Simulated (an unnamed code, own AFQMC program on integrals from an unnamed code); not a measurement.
# AlPH (doublet): AFQMC on the coupled-cluster ladder at angle P2–Al1–H3 = 159.6°, cc-pVDZ, part 2 of 2

unnamed code, Gaussian basis, and an in-house AFQMC program on its integrals; all values are calculated; cc-pVDZ, frozen cores. The steps go on from the part before.

### 9 CCSDT(Q) on UHF

Contents of in.yaml:

```yaml
crystal:
  periodic: [false, false, false]
  atoms:
    - {symbol: Al, position_ang: [-0.219916, 0.000000, 0.184635]}
    - {symbol: P, position_ang: [0.159789, 0.000000, -1.925677]}
    - {symbol: H, position_ang: [0.060126, 0.000000, 1.741042]}
basis:
  gaussian: {orbitals: cc-pVDZ}
magnetization: {spin_polarized: true, initial_magnetization: 1}
correlation: {method: ccsdt_q, electrons: outside_noble_gas}
```

Run with:

```sh
$ dft run in.yaml --threads 1 --pin off --events-out ev --progress --plain --max-ram 1382MiB
```

The program printed, cut to the lines that bear on the results:

```text
Functional definition: HF
  name "HF"
  cite "Fock, Z. Phys. 61, 126 (1930) doi:10.1007/BF01340294"
  parent pbe
[...]
750 factors; integrals over basis functions are off by at most 1.3e-7 eV
[...]
mean field -15869.19632707 eV, -583.1822084923 hartree, gradient 2.5e-6 eV, S^2 1.082691; 18 other end points of the search recorded, 0 dependent functions left out
determinant -15869.19632707 eV, -583.1822084923 hartree, with singles and doubles -15874.00819791 eV, -583.3590414839 hartree
determinant -15869.13388815 eV, -583.1799139043 hartree, with singles and doubles -15874.01247078 eV, -583.3591985089 hartree
determinant -15867.65788629 eV, -583.1256718365 hartree, with singles and doubles -15871.80209073 eV, -583.2779685404 hartree
determinant -15867.17375004 eV, -583.1078801573 hartree, with singles and doubles -15872.23283075 eV, -583.2937979443 hartree
[...]
determinant -15866.07214957 eV, -583.0673970866 hartree, with singles and doubles -15870.73150032 eV, -583.2386250686 hartree
determinant -15869.19632707 eV, -583.1822084923 hartree, with singles and doubles -15874.01921005 eV, -583.3594461727 hartree
determinant -15869.13388815 eV, -583.1799139043 hartree, with singles and doubles -15874.01492549 eV, -583.3592887179 hartree
10 core orbitals not correlated: weight in the atoms' cores, before any rotation towards them, 1.000 or more for the frozen orbitals, at most 0.000 for the correlated occupied ones
reference -15869.13388815 eV, -583.1799139043 hartree; 5, 4 occupied and 26, 27 virtual orbitals, 750 factors
second order -4.07170808 eV of doubles, -0.00000000 eV of singles
cycle   1  -4.59144236 eV  change   -5.2e-1 eV  update   9.7e-2
[...]
cycle  24  -5.14010427 eV  change   -4.8e-7 eV  update   5.4e-7
perturbative correction -0.02020954 eV, -0.0007426868 hartree
Total energy: -15874.29420196 eV, -583.3695519390 hartree
```

Wall time 59 s (1 thread of AMD EPYC, shared host).

From the report: ⟨S²⟩ of the determinant 0.800 (pure doublet: 0.75); correlation -5.1603 eV; T1 0.035; largest double amplitude 0.11.

### 10 Phaseless AFQMC, CISD trial on UHF

It reads the integrals that the CCSD(T) run on this determinant wrote.

Run with:

```sh
$ afqmc ham --method phaseless --trial cisd --walkers 60 --populations 1 --least-time 40 --time-step 0.005 --steps-per-block 50 --equilibration-blocks 28 --max-blocks 300 --target-error 0.00036 --factor-cut 1e-05 --start spin_pure --seed 3933 --release-times 0.24,0.51,0.99,1.62,2.4 --release-step 0.03 --release-every 4 --taylor-order 6
```

The program printed:

```text
orbitals 31  electrons 5 4  factors 225 of 416
reference energy -583.17991234 Eh
CCSD correlation -0.17937457 Eh in 16 cycles, weight of the determinant in the CISD state 0.8597
energy of the start -583.357697 Eh
 block  time / (1/Eh)  mean weight  energy / Eh
     1     0.250  1.0003  -583.355914
     2     0.500  0.9993  -583.356576
     3     0.750  1.0008  -583.359168
     4     1.000  1.0001  -583.360839
     5     1.250  0.9997  -583.366810
     6     1.500  1.0007  -583.369265
     7     1.750  0.9992  -583.366913
     8     2.000  0.9997  -583.366192
     9     2.250  1.0004  -583.363980
    10     2.500  1.0002  -583.370351
    17     4.250  0.9986  -583.364473
    25     6.250  1.0008  -583.368537
    33     8.250  0.9989  -583.370158
    41    10.250  1.0004  -583.362187
    49    12.250  0.9993  -583.365042
    57    14.250  0.9993  -583.372886
    65    16.250  1.0004  -583.376632
    73    18.250  1.0012  -583.379173
    81    20.250  0.9982  -583.363429
    89    22.250  1.0005  -583.371050
    97    24.250  0.9999  -583.372424
   105    26.250  1.0021  -583.371944
   113    28.250  1.0017  -583.370102
   121    30.250  0.9994  -583.368429
   129    32.250  1.0002  -583.367015
   137    34.250  0.9992  -583.368616
   145    36.250  1.0006  -583.368388
   153    38.250  0.9997  -583.367202
   161    40.250  1.0026  -583.366980
   169    42.250  0.9998  -583.367290
   177    44.250  1.0007  -583.362416
   185    46.250  1.0044  -583.373590
   193    48.250  1.0004  -583.366632
   201    50.250  0.9985  -583.367924
   209    52.250  1.0007  -583.366905
   217    54.250  1.0003  -583.360843
   225    56.250  1.0022  -583.374024
   233    58.250  0.9984  -583.365188
   241    60.250  1.0005  -583.369163
   249    62.250  1.0005  -583.363078
   257    64.250  0.9999  -583.367603
   265    66.250  0.9993  -583.368764
   273    68.250  1.0006  -583.365195
   281    70.250  1.0002  -583.371740
   289    72.250  1.0024  -583.366681
   297    74.250  0.9992  -583.368430
   305    76.250  0.9999  -583.370585
   313    78.250  1.0001  -583.368606
   321    80.250  0.9979  -583.365044
blocks merged  error / Eh  count
     1  0.000250  300
     2  0.000318  150
     4  0.000389  75
     8  0.000467  37
    16  0.000529  18
    32  0.000591  9
released: time / (1/Eh)  energy / Eh  error  mean overlap
  0.24  -583.367512  0.000601  0.9990
  0.51  -583.367600  0.000465  1.0108
  0.99  -583.368406  0.000555  1.0085
  1.62  -583.369254  0.000585  0.9971
  2.40  -583.370099  0.000620  0.9888
energy -583.367873 +/- 0.000529 Eh
```

Energy -15874.2485 ± 0.0144 eV. Caveats: constraint bias not in the error.

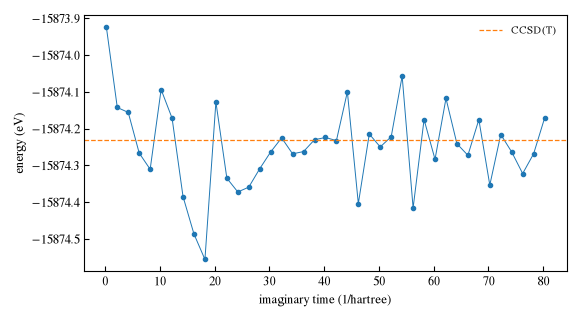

Block energies along the walk.

### 11 Free-projection AFQMC, CISD trial on UHF

It reads the integrals that the CCSD(T) run on this determinant wrote.

Run with:

```sh
$ afqmc ham --method free --trial cisd --walkers 60 --time-step 0.03 --max-blocks 80 --target-error 0.00036 --factor-cut 1e-05 --seed 3925 --times 0,0.3,0.6,1.2,1.8,2.4,3.6,4.8,6 --taylor-order 8
```

The program printed:

```text
orbitals 31  electrons 5 4  factors 225 of 416
reference energy -583.17991234 Eh
CCSD correlation -0.17937457 Eh in 16 cycles, weight of the determinant in the CISD state 0.8597
repeat  energy at the last time / Eh  error
    10  -583.369712  0.002901
    20  -583.369691  0.001911
    30  -583.369455  0.001622
    40  -583.368648  0.001250
    50  -583.369535  0.001183
    60  -583.369447  0.001001
    70  -583.369486  0.000894
    80  -583.369178  0.000817
time / (1/Eh)  energy / Eh  error  mean overlap
  0.00  -583.359209  0.000157  1.1628
  0.30  -583.363331  0.000181  1.1532
  0.60  -583.365734  0.000208  1.1385
  1.20  -583.367328  0.000259  1.1473
  1.80  -583.368018  0.000268  1.1515
  2.40  -583.368349  0.000333  1.1548
  3.60  -583.368562  0.000443  1.1856
  4.80  -583.368128  0.000533  1.2168
  6.00  -583.369178  0.000817  1.2401
energy -583.369178 +/- 0.000817 Eh
```

Energy -15874.2840 ± 0.0222 eV. Caveats: remainder of the start not in the error; error above the target.

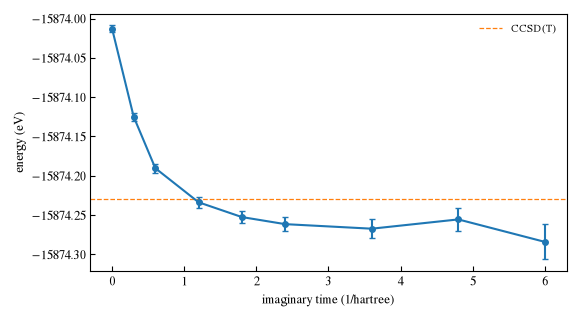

Energy against projection time, with error bars.

### 12 Phaseless AFQMC, first-order trial on UHF (settings varied)

It reads the integrals that the CCSD(T) run on this determinant wrote.

Run with:

```sh
$ afqmc ham --method phaseless --trial mp1 --walkers 40 --populations 1 --least-time 40 --time-step 0.02 --steps-per-block 25 --equilibration-blocks 12 --max-blocks 120 --target-error 0.00072 --factor-cut 1e-05 --start spin_pure --seed 6018 --release-times 0.5,1,2 --release-step 0.1 --release-every 2 --taylor-order 6
```

The program printed:

```text
orbitals 31  electrons 5 4  factors 225 of 416
reference energy -583.17991234 Eh
CCSD correlation -0.17937457 Eh in 16 cycles, weight of the determinant in the CISD state 0.8597
energy of the start -583.331410 Eh
 block  time / (1/Eh)  mean weight  energy / Eh
     1     0.500  1.0058  -583.343856
     2     1.000  1.0014  -583.351866
     3     1.500  1.0023  -583.357487
     4     2.000  0.9990  -583.358471
     5     2.500  1.0033  -583.361728
     6     3.000  0.9936  -583.362709
     7     3.500  1.0023  -583.365754
     8     4.000  0.9957  -583.373153
     9     4.500  1.0058  -583.375005
    10     5.000  0.9953  -583.363936
    13     6.500  1.0024  -583.361603
    16     8.000  1.0088  -583.373996
    19     9.500  0.9972  -583.386267
    22    11.000  1.0065  -583.376848
    25    12.500  0.9911  -583.369099
    28    14.000  0.9971  -583.372856
    31    15.500  1.0013  -583.380849
    34    17.000  1.0057  -583.374433
    37    18.500  0.9973  -583.364533
    40    20.000  1.0080  -583.368724
    43    21.500  1.0015  -583.371523
    46    23.000  1.0019  -583.373250
    49    24.500  1.0008  -583.363335
    52    26.000  1.0006  -583.364873
    55    27.500  0.9989  -583.363906
    58    29.000  0.9992  -583.364931
    61    30.500  0.9949  -583.367647
    64    32.000  1.0039  -583.394023
    67    33.500  0.9973  -583.376669
    70    35.000  1.0096  -583.370963
    73    36.500  1.0021  -583.382961
    76    38.000  0.9969  -583.371315
    79    39.500  1.0021  -583.366140
    82    41.000  1.0129  -583.367832
    85    42.500  0.9972  -583.369654
    88    44.000  0.9980  -583.370959
    91    45.500  1.0036  -583.367358
    94    47.000  0.9954  -583.364772
    97    48.500  0.9909  -583.362895
   100    50.000  1.0114  -583.379749
   103    51.500  1.0024  -583.361122
   106    53.000  0.9987  -583.369821
   109    54.500  1.0060  -583.368273
   112    56.000  1.0066  -583.369856
   115    57.500  0.9787  -583.371954
   118    59.000  1.0047  -583.361039
   121    60.500  1.0088  -583.372759
   124    62.000  0.9967  -583.364608
   127    63.500  0.9995  -583.370890
   130    65.000  1.0032  -583.368365
blocks merged  error / Eh  count
     1  0.000522  120
     2  0.000635  60
     4  0.000713  30
     8  0.000784  15
released: time / (1/Eh)  energy / Eh  error  mean overlap
  0.50  -583.370055  0.000686  0.9983
  1.00  -583.369413  0.000648  0.9965
  2.00  -583.369118  0.000832  1.0296
energy -583.369894 +/- 0.000713 Eh
```

Energy -15874.3035 ± 0.0194 eV. Caveats: constraint bias not in the error.

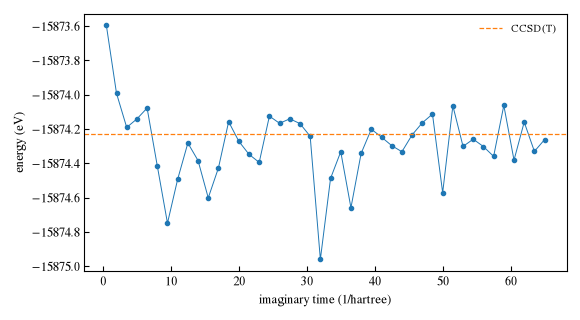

Block energies along the walk.

### 13 Free-projection AFQMC, CISD trial on UHF (settings varied)

It reads the integrals that the CCSD(T) run on this determinant wrote.

Run with:

```sh
$ afqmc ham --method free --trial cisd --walkers 200 --time-step 0.01 --max-blocks 60 --target-error 0.00072 --factor-cut 0.0001 --seed 8413 --times 0.0,0.5,1.0,2.0,3.0,4.0 --taylor-order 10
```

The program printed:

```text
orbitals 31  electrons 5 4  factors 186 of 416
reference energy -583.17991234 Eh
CCSD correlation -0.17937325 Eh in 16 cycles, weight of the determinant in the CISD state 0.8597
repeat  energy at the last time / Eh  error
    10  -583.369497  0.000649
time / (1/Eh)  energy / Eh  error  mean overlap
  0.00  -583.359154  0.000147  1.1623
  0.50  -583.364432  0.000226  1.1690
  1.00  -583.366734  0.000294  1.1612
  2.00  -583.368727  0.000500  1.1598
  3.00  -583.369166  0.000510  1.1797
  4.00  -583.369021  0.000554  1.1740
energy -583.369021 +/- 0.000554 Eh
```

Energy -15874.2798 ± 0.0151 eV. Caveats: remainder of the start not in the error.

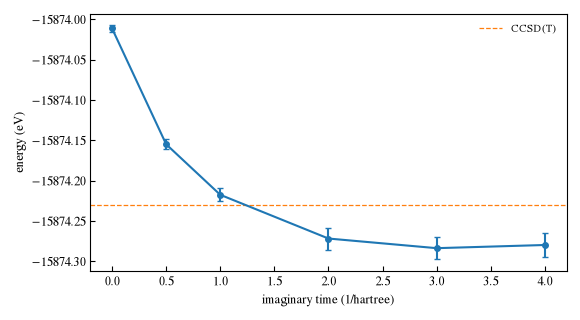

Energy against projection time, with error bars.

### 14 AFQMC on the ladder

On the UHF determinant, counted from CCSDT(Q) (a yardstick, not exact):

| level | energy (eV) | from CCSDT(Q) (kJ/mol) | statistical error (kJ/mol) |
| --- | --- | --- | --- |
| HF | -15869.1338 | +497.9 |  |
| MP2 | -15873.2055 | +105.0 |  |
| CCSD | -15874.0149 | +27.0 |  |
| CCSD(T) | -15874.2297 | +6.2 |  |
| CCSDT(Q) | -15874.2942 | 0.0 |  |
| Phaseless AFQMC, CISD trial, step 0.005, 60 walkers | -15874.2485 | +4.4 | 1.4 |
| Free-projection AFQMC, CISD trial, step 0.03, 60 walkers | -15874.2840 | +1.0 | 2.1 |
| Phaseless AFQMC, first-order trial, step 0.02, 40 walkers | -15874.3035 | -0.9 | 1.9 |
| Free-projection AFQMC, CISD trial, step 0.01, 200 walkers | -15874.2798 | +1.4 | 1.5 |

The functionals' totals stand on their own zeros and serve differences with other points: PBE -15891.746 eV; r2SCAN -15898.308 eV; PBE0 -15893.146 eV; B3LYP -15900.872 eV; wB97M-V -15898.694 eV; B2PLYP -15892.923 eV.

### 15 Results

What follows sums up all 2 parts.

```
                                              quantity              value
                          CCSD(T) on UHF from CCSDT(Q)        +6.2 kJ/mol
      Phaseless AFQMC, CISD trial on UHF from CCSDT(Q)  +4.4 ± 1.4 kJ/mol
Free-projection AFQMC, CISD trial on UHF from CCSDT(Q)  +1.0 ± 2.1 kJ/mol
```

In words: On UHF the phaseless walk with the CISD trial lies +4.4 kJ/mol from CCSDT(Q), 3 times its error bar. Free projection has no constraint; at the last time it gives +1.0 ± 2.1 kJ/mol, and from a start that isn't spin pure other spins can mix in. Error bars are statistical and leave out the constraint, the time step and what remains of the start.
